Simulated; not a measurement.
# Run report: EuZn$_{17}$O$_{18}$ (charge +1), single-point calculation (part 1 of 4)

The run: single-point calculation of EuZn$_{17}$O$_{18}$ (defect cell, 36 atoms in the cell, total charge +1). Method and program: DFT PBE+U, scalar-relativistic, plane waves, PAW, Ueff = 6 eV on Eu f, spin-polarised.

The structure derives from a Materials Project entry. It belongs to a series of runs on one base structure; here: search for the state of the open shells. Figures and captions count atoms from 1; the log counts them from 0 in places.

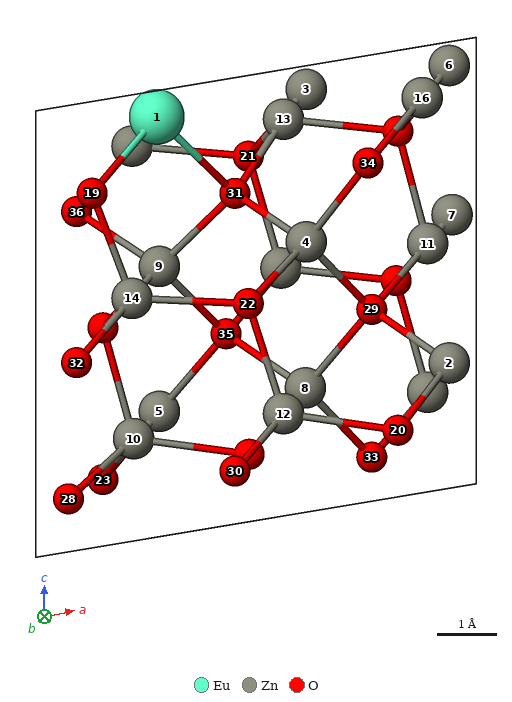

*The structure as given in the input (ball-and-stick view of the cell of the calculation, along the b axis; atoms are numbered from 1 in the order of the input). An atom can appear more than once, as a periodic image.*

Input:
```yaml
crystal:
  lattice:
    - [4.9190812485, -2.8400328831, -5.2931776347]
    - [-4.9190812486, -2.840032883, -5.2931776347]
    - [1.0e-10, 5.680065766, -5.2931776347]
  atoms:
    - { symbol: Eu, position: [0.2746485989, 0.2746485989, 0.9413152656], spin: 6.0 }
    - { symbol: Zn, position: [0.9388701229, 0.2804535559, 0.2808091794] }
    - { symbol: Zn, position: [0.6141425127, 0.9388701229, 0.9471202226] }
    - { symbol: Zn, position: [0.6141425127, 0.2804535559, 0.6055367896] }
    - { symbol: Zn, position: [0.2804535559, 0.9388701229, 0.2808091794] }
    - { symbol: Zn, position: [0.9388701229, 0.6141425127, 0.9471202226] }
    - { symbol: Zn, position: [0.9452796163, 0.9452796163, 0.6119462829] }
    - { symbol: Zn, position: [0.6121590841, 0.6121590841, 0.2788257508] }
    - { symbol: Zn, position: [0.2804535559, 0.6141425127, 0.6055367896] }
    - { symbol: Zn, position: [0.2221585753, 0.5625582365, 0.2292249032] }
    - { symbol: Zn, position: [0.8897636582, 0.5566960766, 0.5564303249] }
    - { symbol: Zn, position: [0.5625582365, 0.2221585753, 0.2292249032] }
    - { symbol: Zn, position: [0.5625582365, 0.5625582365, 0.888825242] }
    - { symbol: Zn, position: [0.2185430351, 0.2185430351, 0.5440904717] }
    - { symbol: Zn, position: [0.8897636582, 0.8897636582, 0.2233627432] }
    - { symbol: Zn, position: [0.877423805, 0.2185430351, 0.8852097018] }
    - { symbol: Zn, position: [0.5566960766, 0.8897636582, 0.5564303249] }
    - { symbol: Zn, position: [0.2185430351, 0.877423805, 0.8852097018] }
    - { symbol: O, position: [0.127895613, 0.127895613, 0.7945622797] }
    - { symbol: O, position: [0.8223831439, 0.1524037701, 0.1492189043] }
    - { symbol: O, position: [0.4825522376, 0.8223831439, 0.8190704367] }
    - { symbol: O, position: [0.4825522376, 0.1524037701, 0.4890498106] }
    - { symbol: O, position: [0.1524037701, 0.8223831439, 0.1492189043] }
    - { symbol: O, position: [0.8223831439, 0.4825522376, 0.8190704367] }
    - { symbol: O, position: [0.8183126394, 0.8183126394, 0.484979306] }
    - { symbol: O, position: [0.4844145765, 0.4844145765, 0.1510812432] }
    - { symbol: O, position: [0.1524037701, 0.4825522376, 0.4890498106] }
    - { symbol: O, position: [0.0742412403, 0.452078148, 0.1187448147] }
    - { symbol: O, position: [0.7630025845, 0.4320538355, 0.4296692511] }
    - { symbol: O, position: [0.452078148, 0.0742412403, 0.1187448147] }
    - { symbol: O, position: [0.452078148, 0.452078148, 0.740907907] }
    - { symbol: O, position: [0.0925326031, 0.0925326031, 0.4209557887] }
    - { symbol: O, position: [0.7630025845, 0.7630025845, 0.0987205022] }
    - { symbol: O, position: [0.754289122, 0.0925326031, 0.7591992698] }
    - { symbol: O, position: [0.4320538355, 0.7630025845, 0.4296692511] }
    - { symbol: O, position: [0.0925326031, 0.754289122, 0.7591992698] }
  host:
    lattice:
      - [3.279387499, 0.0, 0.0]
      - [-1.6396937495, 2.840032883, 0.0]
      - [0.0, 0.0, 5.2931776347]
    atoms:
      - { symbol: Zn, position: [0.6666666667, 0.3333333333, 0.5006021952] }
      - { symbol: Zn, position: [0.3333333333, 0.6666666667, 0.0006021952] }
      - { symbol: O, position: [0.6666666667, 0.3333333333, 0.8797078048] }
      - { symbol: O, position: [0.3333333333, 0.6666666667, 0.3797078048] }
total_charge: 1
basis:
  ecutwfc: 420
  xc_grid: 2
kpoints:
  mp_grid: { grid: [1, 1, 1], shift: [0.0, 0.0, 0.0] }
hamiltonian:
  xc: pbe
  hubbard: { sites: [{ species: Eu, l: f, u_eff: 6.0 }] }
scf:
  occupations: { method: gaussian, width: 0.02 }
output:
  forces: true
  stress: false
  eigenvalues: true
  populations: true
  hubbard: { sites: [{ species: Eu, l: f }] }
magnetization:
  spin_polarized: true
```

Run as:
```bash
dft run input.yaml --threads 8 --pin off --max-ram 16384MiB --backend cpu --events-out ev --progress --plain --runs-dir out
```

What the program printed:
```
Eu: projections on atomic orbitals take those of the free atom [Kr 4d10] 4f7 5s2 5p6 5d0 6s2, of charge +0.00 (hamiltonian.pseudopotentials.projection_atoms); the dataset's partial waves leave at most 1.0e-3 of an orbital's norm unspanned inside its sphere
Zn: projections on atomic orbitals take those of the free atom [Ar] 3d10 4s2, of charge +0.00 (hamiltonian.pseudopotentials.projection_atoms); the dataset's partial waves leave at most 6.8e-7 of an orbital's norm unspanned inside its sphere
O: projections on atomic orbitals take those of the free atom [He] 2s2 2p4, of charge +0.00 (hamiltonian.pseudopotentials.projection_atoms); the dataset's partial waves leave at most 1.9e-8 of an orbital's norm unspanned inside its sphere
Engine: dft, x86_64-unknown-linux-gnu
Pseudopotentials: kind: paw
Pseudopotential: Eu, paw, valence charge 17, recommended cutoff 420 eV (normal), Eu.paw
Pseudopotential: Zn, paw, valence charge 12, recommended cutoff 420 eV (normal), Zn.paw
Pseudopotential: O, paw, valence charge 6, recommended cutoff 420 eV (normal), O.paw
Functional definition: PBE
  parameter kappa = 0.804
  parameter beta = 0.06672455060314922
  exchange = pbe_x(kappa = kappa, mu = beta*pi^2/3)
  correlation = pbe_c(beta = beta)
Crystal: 36 atoms, lattice volume = 443.685 Å³
Basis set: ecut = 420 eV, 8645 PW (Γ), exchange–correlation on 108×108×108 points (8 copies of the dense FFT grid, shifted against one another)
Bands: 203, of which v1, the nominal top of the filled ones, is band 164 counted from 1 (163 counted from 0)
Symmetry: 6 space group operations
Space group: R3m (ITA 160), of the structure as read, at distance tolerance 7.6e-5 Å
Magnetic group: BNS 160.65 (UNI 1295), of the structure as read, at distance tolerance 7.6e-5 Å
k-points: 1
Non-local potential: Eu, projectors of the file, l = 0: 3, l = 1: 2, l = 2: 2, l = 3: 3
Non-local potential: Zn, projectors of the file, l = 0: 2, l = 1: 2, l = 2: 3, l = 3: 1
Non-local potential: O, projectors of the file, l = 0: 2, l = 1: 2, l = 2: 1
PAW form: soft (Blöchl's): semilocal exchange-correlation on the pseudo side does not see the compensation charge
PAW one-centre angular grid: Eu, 590 points (default); XC on 64 Gauss nodes
PAW one-centre angular grid: Zn, 590 points (default); XC on 64 Gauss nodes
PAW one-centre angular grid: O, 110 points (default); XC on 64 Gauss nodes
Initial density: superposition of atomic densities (chi_scale 0.1, normalization cell, long waves kept (reshape's long-wave potential 0.34 eV rms))
Starting moments: Σ|m| = 6 μB on 1 of 36 sites
Initial wavefunctions: pseudopotential atomic-orbital guess
Functional: x = pbe(κ = 0.804, μ = 0.2195149727645171), c = pbe(β = 0.06672455060314922)
SCF iter   1: F=—  HF=-75427.030017 eV  |F-HF|=—  |Δ(HF+E_count)|=         —  Δρ=9.93e-2 (↑9.01e-2 ↓9.93e-2)  dr2=3.48e1  dr2_m=2.36e1  M=6.000 μB ∫|m|=6.623 μB  β_m=1.00  ethr=3.10e-3  ⟨swp⟩=5.0  Hψ=1613  notcnv=0  defer=18
preconditioner: auto → Resta (q_TF=auto, 2.594 Å⁻¹)  ε∞=6.4  [insulator: Δε(μ)=0.133 eV  Ē_g=13.714 eV  σ=0.020 eV  W_gap=1.00  n_scr=130 (ndim 8)  ℏωp=31.8 eV  f_vac=0.000  D(μ)=0.00/eV (n_scr^D=0)  ε∞_Penn≈6.4]
spin=Collinear: Resta preconditioning applied to the charge; magnetization (m = ρ↑ − ρ↓) channel mixes plain (no charge-response kernel on spin).
SCF iter   2: F=—  HF=-75412.933655 eV  |F-HF|=—  |Δ(HF+E_count)|=    1.41e1  Δρ=3.32e-2 (↑3.32e-2 ↓3.24e-2)  dr2=1.09e1  dr2_m=6.73e-1  M=6.063 μB ∫|m|=7.008 μB  β_m=1.00  ethr=3.10e-3  ⟨swp⟩=3.0  Hψ=820  notcnv=0  defer=63
SCF iter   3: F=—  HF=-75412.143897 eV  |F-HF|=—  |Δ(HF+E_count)|=   7.90e-1  Δρ=1.80e-2 (↑1.80e-2 ↓8.71e-3)  dr2=3.26e0  dr2_m=2.50e-1  M=6.000 μB ∫|m|=6.409 μB  β_m=0.30  ethr=3.10e-3  ⟨swp⟩=2.5  Hψ=663  notcnv=0  defer=63
SCF iter   4: F=—  HF=-75414.999706 eV  |F-HF|=—  |Δ(HF+E_count)|=    2.86e0  Δρ=1.17e-2 (↑1.17e-2 ↓6.38e-3)  dr2=1.49e0  dr2_m=1.28e-1  M=6.000 μB ∫|m|=6.407 μB  β_m=0.30  ethr=9.95e-4  ⟨swp⟩=3.0  Hψ=581  notcnv=0  defer=63
SCF iter   5: F=—  HF=-75418.230804 eV  |F-HF|=—  |Δ(HF+E_count)|=    3.23e0  Δρ=3.84e-2 (↑3.84e-2 ↓6.82e-3)  dr2=9.12e0  dr2_m=1.22e0  M=6.533 μB ∫|m|=7.640 μB  β_m=1.00  ethr=4.54e-4  ⟨swp⟩=4.5  Hψ=843  notcnv=0  defer=58
SCF iter   6: F=—  HF=-75418.694895 eV  |F-HF|=—  |Δ(HF+E_count)|=   4.64e-1  Δρ=3.01e-2 (↑3.01e-2 ↓5.15e-3)  dr2=5.85e0  dr2_m=7.65e-1  M=6.080 μB ∫|m|=8.094 μB  β_m=1.00  ethr=4.54e-4  ⟨swp⟩=4.0  Hψ=1015  notcnv=0  defer=58
SCF iter   7: F=—  HF=-75418.181423 eV  |F-HF|=—  |Δ(HF+E_count)|=   5.13e-1  Δρ=1.74e-2 (↑1.74e-2 ↓3.96e-3)  dr2=2.24e0  dr2_m=2.60e-1  M=6.000 μB ∫|m|=8.162 μB  β_m=1.00  ethr=4.54e-4  ⟨swp⟩=4.5  Hψ=728  notcnv=0  defer=58
SCF iter   8: F=—  HF=-75418.214039 eV  |F-HF|=—  |Δ(HF+E_count)|=   3.26e-2  Δρ=1.53e-2 (↑1.53e-2 ↓3.01e-3)  dr2=1.71e0  dr2_m=2.00e-1  M=6.000 μB ∫|m|=8.213 μB  β_m=0.30  ethr=4.54e-4  ⟨swp⟩=2.5  Hψ=597  notcnv=0  defer=60
Mixer restart at iter 8: flushing history
spin-set hold released at iteration 8 (site moments contracting): the magnetisation degrees of freedom join the quasi-Newton model from the next iteration; the mixer history was flushed
SCF iter   9: F=—  HF=-75418.527939 eV  |F-HF|=—  |Δ(HF+E_count)|=   3.14e-1  Δρ=3.09e-2 (↑3.09e-2 ↓2.38e-3)  dr2=4.45e0  dr2_m=1.05e0  M=6.000 μB ∫|m|=6.531 μB  β_m=0.18  ethr=4.54e-4  ⟨swp⟩=2.5  Hψ=759  notcnv=0  defer=63  recentre
SCF iter  10: F=—  HF=-75418.253100 eV  |F-HF|=—  |Δ(HF+E_count)|=   2.75e-1  Δρ=2.36e-2 (↑2.36e-2 ↓2.53e-3)  dr2=2.64e0  dr2_m=6.35e-1  M=6.000 μB ∫|m|=6.602 μB  β_m=0.03  ethr=4.54e-4  ⟨swp⟩=3.0  Hψ=746  notcnv=0  defer=63
SCF iter  11: F=—  HF=-75418.193867 eV  |F-HF|=—  |Δ(HF+E_count)|=   5.92e-2  Δρ=2.16e-2 (↑2.16e-2 ↓2.69e-3)  dr2=2.18e0  dr2_m=5.45e-1  M=6.000 μB ∫|m|=6.653 μB  β_m=0.12  ethr=4.54e-4  ⟨swp⟩=2.0  Hψ=345  notcnv=0  defer=63
SCF iter  12: F=—  HF=-75418.393507 eV  |F-HF|=—  |Δ(HF+E_count)|=   2.00e-1  Δρ=2.29e-2 (↑2.29e-2 ↓1.78e-3)  dr2=2.75e0  dr2_m=5.74e-1  M=6.000 μB ∫|m|=6.554 μB  β_m=0.20  ethr=4.54e-4  ⟨swp⟩=2.0  Hψ=388  notcnv=0  defer=63
SCF iter  13: F=—  HF=-75418.640813 eV  |F-HF|=—  |Δ(HF+E_count)|=   2.47e-1  Δρ=2.66e-2 (↑2.66e-2 ↓8.81e-4)  dr2=3.80e0  dr2_m=7.43e-1  M=6.000 μB ∫|m|=6.494 μB  β_m=0.17  ethr=4.54e-4  ⟨swp⟩=2.5  Hψ=358  notcnv=0  defer=63
SCF iter  14: F=—  HF=-75418.897681 eV  |F-HF|=—  |Δ(HF+E_count)|=   2.57e-1  Δρ=2.88e-2 (↑2.88e-2 ↓4.39e-4)  dr2=4.63e0  dr2_m=8.47e-1  M=6.000 μB ∫|m|=6.457 μB  β_m=0.15  ethr=4.54e-4  ⟨swp⟩=2.0  Hψ=414  notcnv=0  defer=63
SCF iter  15: F=—  HF=-75418.921502 eV  |F-HF|=—  |Δ(HF+E_count)|=   2.38e-2  Δρ=2.95e-2 (↑2.95e-2 ↓4.18e-4)  dr2=4.83e0  dr2_m=8.85e-1  M=6.000 μB ∫|m|=6.457 μB  β_m=0.13  ethr=4.54e-4  ⟨swp⟩=2.0  Hψ=346  notcnv=0  defer=63
SCF iter  16: F=—  HF=-75418.932122 eV  |F-HF|=—  |Δ(HF+E_count)|=   1.06e-2  Δρ=3.00e-2 (↑3.00e-2 ↓4.10e-4)  dr2=5.01e0  dr2_m=9.17e-1  M=6.000 μB ∫|m|=6.461 μB  β_m=0.05  ethr=4.54e-4  ⟨swp⟩=1.5  Hψ=344  notcnv=0  defer=63
SCF iter  17: F=—  HF=-75418.965547 eV  |F-HF|=—  |Δ(HF+E_count)|=   3.34e-2  Δρ=2.99e-2 (↑2.99e-2 ↓4.11e-4)  dr2=4.97e0  dr2_m=9.08e-1  M=6.000 μB ∫|m|=6.453 μB  β_m=0.00  ethr=4.54e-4  ⟨swp⟩=1.0  Hψ=402  notcnv=0  defer=63
SCF iter  18: F=—  HF=-75418.845321 eV  |F-HF|=—  |Δ(HF+E_count)|=   1.20e-1  Δρ=2.88e-2 (↑2.88e-2 ↓1.03e-3)  dr2=4.50e0  dr2_m=8.53e-1  M=6.000 μB ∫|m|=6.459 μB  β_m=0.00  ethr=4.54e-4  ⟨swp⟩=2.0  Hψ=355  notcnv=0  defer=63
SCF iter  19: F=—  HF=-75418.644044 eV  |F-HF|=—  |Δ(HF+E_count)|=   2.01e-1  Δρ=2.65e-2 (↑2.65e-2 ↓1.26e-3)  dr2=3.82e0  dr2_m=7.31e-1  M=6.000 μB ∫|m|=6.498 μB  β_m=0.00  ethr=4.54e-4  ⟨swp⟩=2.0  Hψ=477  notcnv=0  defer=62
SCF iter  20: F=—  HF=-75418.318243 eV  |F-HF|=—  |Δ(HF+E_count)|=   3.26e-1  Δρ=1.96e-2 (↑1.96e-2 ↓2.21e-3)  dr2=2.14e0  dr2_m=4.24e-1  M=6.000 μB ∫|m|=6.635 μB  β_m=0.01  ethr=4.54e-4  ⟨swp⟩=3.0  Hψ=678  notcnv=0  defer=62
SCF iter  21: F=—  HF=-75419.282078 eV  |F-HF|=—  |Δ(HF+E_count)|=   9.64e-1  Δρ=3.02e-2 (↑3.02e-2 ↓4.51e-3)  dr2=5.78e0  dr2_m=7.99e-1  M=6.021 μB ∫|m|=8.224 μB  β_m=0.01  ethr=4.54e-4  ⟨swp⟩=5.0  Hψ=780  notcnv=0  defer=60  recentre
SCF iter  22: F=—  HF=-75418.478258 eV  |F-HF|=—  |Δ(HF+E_count)|=   8.04e-1  Δρ=2.06e-2 (↑2.06e-2 ↓1.38e-3)  dr2=2.16e0  dr2_m=4.61e-1  M=6.000 μB ∫|m|=6.500 μB  β_m=0.01  ethr=4.54e-4  ⟨swp⟩=3.0  Hψ=826  notcnv=0  defer=60
SCF iter  23: F=—  HF=-75418.504471 eV  |F-HF|=—  |Δ(HF+E_count)|=   2.62e-2  Δρ=2.18e-2 (↑2.18e-2 ↓1.35e-3)  dr2=2.44e0  dr2_m=5.15e-1  M=6.000 μB ∫|m|=6.494 μB  β_m=0.02  ethr=4.54e-4  ⟨swp⟩=2.0  Hψ=418  notcnv=0  defer=60
SCF iter  24: F=—  HF=-75418.557865 eV  |F-HF|=—  |Δ(HF+E_count)|=   5.34e-2  Δρ=2.23e-2 (↑2.23e-2 ↓1.18e-3)  dr2=2.58e0  dr2_m=5.32e-1  M=6.000 μB ∫|m|=6.478 μB  β_m=0.02  ethr=4.54e-4  ⟨swp⟩=1.0  Hψ=346  notcnv=0  defer=60
SCF iter  25: F=—  HF=-75418.793445 eV  |F-HF|=—  |Δ(HF+E_count)|=   2.36e-1  Δρ=2.41e-2 (↑2.41e-2 ↓7.64e-4)  dr2=3.22e0  dr2_m=5.98e-1  M=6.000 μB ∫|m|=6.433 μB  β_m=0.03  ethr=4.54e-4  ⟨swp⟩=2.5  Hψ=365  notcnv=0  defer=60
SCF iter  26: F=—  HF=-75418.735275 eV  |F-HF|=—  |Δ(HF+E_count)|=   5.82e-2  Δρ=2.34e-2 (↑2.34e-2 ↓1.00e-3)  dr2=3.05e0  dr2_m=5.72e-1  M=6.000 μB ∫|m|=6.442 μB  β_m=0.34  ethr=4.54e-4  ⟨swp⟩=1.5  Hψ=406  notcnv=0  defer=60
SCF iter  27: F=—  HF=-75418.841218 eV  |F-HF|=—  |Δ(HF+E_count)|=   1.06e-1  Δρ=2.28e-2 (↑2.28e-2 ↓4.38e-4)  dr2=2.95e0  dr2_m=5.28e-1  M=6.000 μB ∫|m|=6.408 μB  β_m=0.23  ethr=4.54e-4  ⟨swp⟩=2.0  Hψ=349  notcnv=0  defer=60
SCF iter  28: F=—  HF=-75418.750105 eV  |F-HF|=—  |Δ(HF+E_count)|=   9.11e-2  Δρ=2.04e-2 (↑2.04e-2 ↓4.09e-4)  dr2=2.37e0  dr2_m=4.29e-1  M=6.000 μB ∫|m|=6.402 μB  β_m=0.02  ethr=4.54e-4  ⟨swp⟩=2.5  Hψ=364  notcnv=0  defer=60
SCF iter  29: F=—  HF=-75418.595049 eV  |F-HF|=—  |Δ(HF+E_count)|=   1.55e-1  Δρ=1.84e-2 (↑1.84e-2 ↓1.48e-3)  dr2=1.88e0  dr2_m=3.58e-1  M=6.000 μB ∫|m|=6.436 μB  β_m=0.04  ethr=4.54e-4  ⟨swp⟩=2.5  Hψ=423  notcnv=0  defer=60
SCF iter  30: F=—  HF=-75418.550892 eV  |F-HF|=—  |Δ(HF+E_count)|=   4.42e-2  Δρ=2.50e-2 (↑2.50e-2 ↓1.82e-3)  dr2=4.18e0  dr2_m=5.79e-1  M=6.041 μB ∫|m|=8.145 μB  β_m=0.10  ethr=4.54e-4  ⟨swp⟩=4.0  Hψ=708  notcnv=0  defer=60
SCF iter  31: F=—  HF=-75418.518721 eV  |F-HF|=—  |Δ(HF+E_count)|=   3.22e-2  Δρ=1.59e-2 (↑1.59e-2 ↓7.97e-4)  dr2=1.27e0  dr2_m=2.74e-1  M=6.000 μB ∫|m|=6.435 μB  β_m=0.05  ethr=4.54e-4  ⟨swp⟩=3.0  Hψ=489  notcnv=0  defer=58
SCF iter  32: F=—  HF=-75418.590530 eV  |F-HF|=—  |Δ(HF+E_count)|=   7.18e-2  Δρ=1.73e-2 (↑1.73e-2 ↓6.90e-4)  dr2=1.60e0  dr2_m=3.16e-1  M=6.000 μB ∫|m|=6.417 μB  β_m=0.08  ethr=3.87e-4  ⟨swp⟩=2.5  Hψ=369  notcnv=0  defer=58
SCF iter  33: F=—  HF=-75418.645790 eV  |F-HF|=—  |Δ(HF+E_count)|=   5.53e-2  Δρ=1.75e-2 (↑1.75e-2 ↓7.94e-4)  dr2=1.70e0  dr2_m=3.20e-1  M=6.000 μB ∫|m|=6.401 μB  β_m=0.54  ethr=3.87e-4  ⟨swp⟩=2.0  Hψ=409  notcnv=0  defer=58
SCF iter  34: F=—  HF=-75418.683512 eV  |F-HF|=—  |Δ(HF+E_count)|=   3.77e-2  Δρ=1.72e-2 (↑1.72e-2 ↓4.43e-4)  dr2=1.65e0  dr2_m=3.02e-1  M=6.000 μB ∫|m|=6.384 μB  β_m=0.77  ethr=3.87e-4  ⟨swp⟩=2.5  Hψ=360  notcnv=0  defer=58
SCF iter  35: F=—  HF=-75418.637175 eV  |F-HF|=—  |Δ(HF+E_count)|=   4.63e-2  Δρ=1.60e-2 (↑1.60e-2 ↓2.46e-4)  dr2=1.40e0  dr2_m=2.64e-1  M=6.000 μB ∫|m|=6.384 μB  β_m=0.88  ethr=3.87e-4  ⟨swp⟩=2.5  Hψ=363  notcnv=0  defer=58
SCF iter  36: F=—  HF=-75418.646084 eV  |F-HF|=—  |Δ(HF+E_count)|=   8.91e-3  Δρ=1.65e-2 (↑1.65e-2 ↓3.44e-4)  dr2=1.50e0  dr2_m=2.78e-1  M=6.000 μB ∫|m|=6.386 μB  β_m=0.16  ethr=3.87e-4  ⟨swp⟩=2.0  Hψ=407  notcnv=0  defer=58
SCF iter  37: F=—  HF=-75418.555934 eV  |F-HF|=—  |Δ(HF+E_count)|=   9.02e-2  Δρ=1.52e-2 (↑1.52e-2 ↓4.91e-4)  dr2=1.21e0  dr2_m=2.44e-1  M=6.000 μB ∫|m|=6.411 μB  β_m=0.61  ethr=3.87e-4  ⟨swp⟩=2.5  Hψ=364  notcnv=0  defer=58
SCF iter  38: F=—  HF=-75418.637775 eV  |F-HF|=—  |Δ(HF+E_count)|=   8.18e-2  Δρ=1.60e-2 (↑1.60e-2 ↓2.62e-4)  dr2=1.39e0  dr2_m=2.60e-1  M=6.000 μB ∫|m|=6.380 μB  β_m=0.08  ethr=3.69e-4  ⟨swp⟩=2.5  Hψ=354  notcnv=0  defer=58
SCF iter  39: F=—  HF=-75418.454014 eV  |F-HF|=—  |Δ(HF+E_count)|=   1.84e-1  Δρ=1.83e-3 (↑1.73e-3 ↓1.83e-3)  dr2=3.66e-2  dr2_m=2.06e-3  M=6.002 μB ∫|m|=6.931 μB  β_m=0.31  ethr=3.69e-4  ⟨swp⟩=3.0  Hψ=757  notcnv=0  defer=61
SCF iter  40: F=—  HF=-75418.555668 eV  |F-HF|=—  |Δ(HF+E_count)|=   1.02e-1  Δρ=1.18e-2 (↑1.18e-2 ↓4.11e-4)  dr2=7.18e-1  dr2_m=1.47e-1  M=6.000 μB ∫|m|=6.380 μB  β_m=0.12  ethr=1.12e-5  ⟨swp⟩=3.0  Hψ=923  notcnv=0  defer=61
SCF iter  41: F=—  HF=-75418.553215 eV  |F-HF|=—  |Δ(HF+E_count)|=   2.45e-3  Δρ=9.03e-3 (↑9.03e-3 ↓5.64e-4)  dr2=4.11e-1  dr2_m=8.48e-2  M=6.000 μB ∫|m|=6.336 μB  β_m=0.64  ethr=1.12e-5  ⟨swp⟩=4.5  Hψ=885  notcnv=0  defer=61
SCF iter  42: F=—  HF=-75418.543712 eV  |F-HF|=—  |Δ(HF+E_count)|=   9.50e-3  Δρ=9.01e-3 (↑9.01e-3 ↓6.79e-4)  dr2=4.44e-1  dr2_m=8.28e-2  M=6.000 μB ∫|m|=6.354 μB  β_m=0.82  ethr=1.12e-5  ⟨swp⟩=3.5  Hψ=745  notcnv=0  defer=61
SCF iter  43: F=—  HF=-75418.515849 eV  |F-HF|=—  |Δ(HF+E_count)|=   2.79e-2  Δρ=6.86e-3 (↑6.86e-3 ↓2.28e-4)  dr2=2.57e-1  dr2_m=4.83e-2  M=6.000 μB ∫|m|=6.361 μB  β_m=0.91  ethr=1.12e-5  ⟨swp⟩=4.5  Hψ=722  notcnv=0  defer=61
SCF iter  44: F=—  HF=-75418.505175 eV  |F-HF|=—  |Δ(HF+E_count)|=   1.07e-2  Δρ=4.84e-3 (↑4.84e-3 ↓1.56e-4)  dr2=1.25e-1  dr2_m=2.42e-2  M=6.000 μB ∫|m|=6.352 μB  β_m=0.95  ethr=1.12e-5  ⟨swp⟩=3.5  Hψ=765  notcnv=0  defer=64
```

Run time: the PBE+U single point behind this (36 atoms in its input) took 2.2 min of wall time on 8 threads of Intel Xeon at 2.5 GHz (Skylake/Cascade Lake), with a peak memory of 1 GiB. The machine was shared, and the program was a development build.
